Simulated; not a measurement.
# ε₂ of Bi₂Se₃: LDA, r²SCAN and PBEsol compared

Paraguanajuatite (Bi₂Se₃), space group R3̄m (No. 166); a = 4.143 Å and c = 28.636 Å. The same cell was run with LDA, r²SCAN and PBEsol on 8 × 8 × 8 k-points with the bands interpolated in between, from independent transitions between the bands. The plot shows ε₂ for a field across the optic axis.

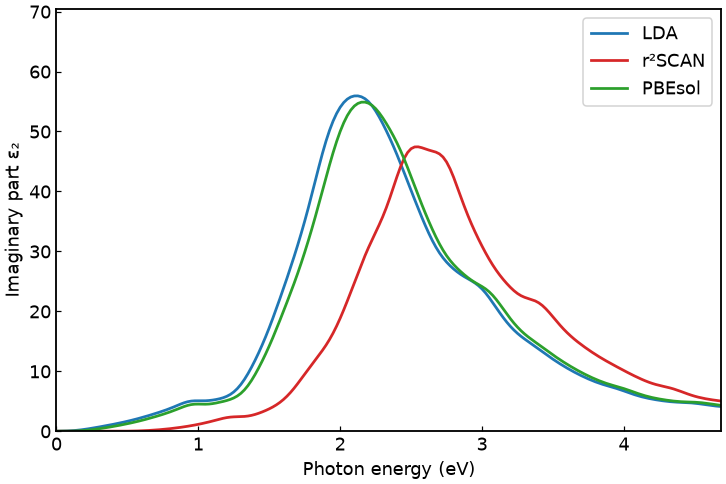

| functional | smallest vertical gap (eV) | ε∞, field across the optic axis | one peak of ε₂ (eV) |
| --- | --- | --- | --- |
| LDA | 0.10 | 27.30 | 2.1 |
| r²SCAN | 0.49 | 19.59 | 2.5 |
| PBEsol | 0.14 | 25.96 | 2.2 |

r²SCAN opens the widest vertical gap, 0.49 eV, 0.39 eV more than LDA, and has the lowest ε∞. Local fields are left out. These functionals as a rule give too small a gap, while the missing spin–orbit coupling, sizeable for Bi, as a rule widens it.

Values given without a source come from calculations.

Run times and hardware (SCF, optical response and bands, Bi2Se3, 5 atoms, k-mesh 6×6×6, dense mesh 8×8×8), all on 4 threads of Arm Neoverse V2, shared host:

| level | cutoff | wall time |
| --- | --- | --- |
| PBEsol | 420 eV | 5.6 min |
| LDA | 420 eV | 5.6 min |
| r2SCAN | 500 eV | 3.9 min |
